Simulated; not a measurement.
**SiN (doublet): trial inputs and their diagnosis at distance Si1–N2 = 1.889 Å**

2 inputs are run for SiN (doublet) as typed; the log has to tell whether the result can be used and what must change.

Computed with an electronic-structure code, Gaussian basis. Level: the settings change from run to run.

24 further runs of the same task are left out: 6 for a known fault of the program, 14 that didn't finish, 4 set aside as unsound or not needed.

**1. The system**

The geometry derives from a PBE0/def2-TZVP stationary point (not a proven minimum). One bond is set to the value named and the two fragments are kept rigid.

2 atoms, charge 0, spin multiplicity 2.

Atoms are counted from 1 here; the program's logs count them from 0.

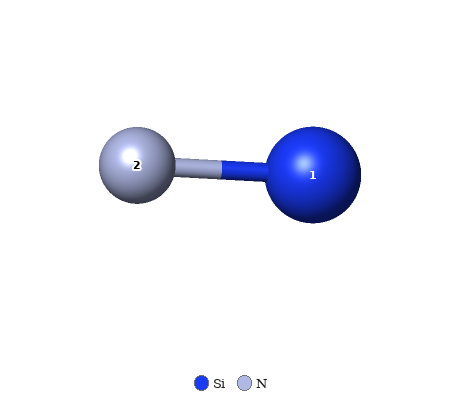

The structure; silicon blue, nitrogen light blue; atoms are numbered from 1 in the order of the file.

**2. Try 1**

File in.yaml:

```yaml
crystal:
  periodic: [false, false, false]
  atoms:
    - {symbol: Si, position_ang: [0.000000, 0.000000, 0.000000]}
    - {symbol: N, position_ang: [0.000000, 0.000000, 1.889000]}
basis:
  gaussian: {orbitals: cc-pVDZ}
magnetization: {spin_polarized: false, initial_magnetization: 7}
correlation: {method: bccd, electrons: valence}
scf: {lower_state_search: light}
output: {forces: true}
```

Run with:

```console
$ dft run in.yaml --threads 1 --pin off --events-out ev --progress --plain --max-ram 2393MiB
```

The log of the run, shortened:

```text
Functional definition: HF
  name "HF"
  cite "Fock, Z. Phys. 61, 126 (1930) doi:10.1007/BF01340294"
  parent pbe
[...]
323 factors; integrals over basis functions are off by at most 7.4e-4 eV
[...]
mean field -9332.87091256 eV, -342.9766799895 hartree, gradient 2.6e-6 eV, S^2 15.750000; 0 other end points of the search recorded, 0 dependent functions left out
[...]
6 core orbitals not correlated: weight in the atoms' cores, before any rotation towards them, 1.000 or more for the frozen orbitals, at most 0.000 for the correlated occupied ones
reference -9332.87091256 eV, -342.9766799895 hartree; 8, 1 occupied and 18, 25 virtual orbitals, 323 factors
second order -2.55064775 eV of doubles, -0.07196311 eV of singles
cycle   1  -3.08897344 eV  change   -4.7e-1 eV  update   4.2e-2
[...]
cycle   9  -3.22122697 eV  change    1.3e-6 eV  update   2.8e-6
[...]
Total energy: -9336.09213953 eV, -343.0950578974 hartree
Atom 0 at     0.000000     0.000000     0.000000 Å, force    -0.000000    -0.000000    -8.839987 eV/Å
Atom 1 at     0.000000     0.000000     1.889000 Å, force    -0.000000    -0.000000     8.839987 eV/Å
Dipole moment:     0.000000     0.000000     0.689249 e Å
```

Run time: 1 s. Hardware: 1 thread of Arm Neoverse V1, shared host.

Diagnosis: The run converged, which proves nothing about the input. Far too many unpaired electrons are asked for. Its energy belongs to the state of multiplicity 8, not to the doublet that was meant. Cure: set initial_magnetization to that of the wanted state.

**3. Try 2**

File in.yaml:

```yaml
crystal:
  periodic: [false, false, false]
  atoms:
    - {symbol: Si, position_ang: [0.000000, 0.000000, 0.000000]}
    - {symbol: N, position_ang: [0.000000, 0.000000, 1.889000]}
basis:
  gaussian: {orbitals: "6-31G*"}
magnetization: {spin_polarized: false, initial_magnetization: 1}
correlation: {method: mp4, electrons: outside_noble_gas}
```

Same command.

The log of the run:

```text
Error: YAML parse error: error: line 9 column 23: unknown variant `mp4`, expected one of mp2, rpa, ccsd, ccsd_t, bccd, bccd_t, ccsdt, ccsdt_q, ccsdt_q_b, ccsdtq, fci, sc_nevpt2, fic_nevpt4_sd, fic_mrcisd_q, fic_mrcisd_q_relaxed
 --> <input>:9:23
  |
7 |   gaussian: {orbitals: "6-31G*"}
8 | magnetization: {spin_polarized: false, initial_magnetization: 1}
9 | correlation: {method: mp4, electrons: outside_noble_gas}
  |                       ^ unknown variant `mp4`, expected one of mp2, rpa, ccsd, ccsd_t, bccd, bccd_t, ccsdt, ccsdt_q, ccsdt_q_b, ccsdtq, fci, sc_nevpt2, fic_nevpt4_sd, fic_mrcisd_q, fic_mrcisd_q_relaxed
```

Run time: 0.03 s. Hardware: 1 thread of Arm Neoverse V1, shared host.

Diagnosis: The run was refused. The method's name isn't one that the program knows. To mend it, name one from the list in the message.

**4. How the runs ended**

| try | level | ended | cause | time |
| --- | --- | --- | --- | --- |
| 1 | BCCD on ROHF/cc-pVDZ | converged | far too many unpaired electrons are asked for | 1 s |
| 2 | 'mp4'/6-31G* | refused | the method's name isn't one that the program knows | 0.03 s |

1 converged, 1 refused. The input that converges on a wrong geometry or spin is the dangerous one: no error points at it, so geometry and ⟨S²⟩ have to be checked.
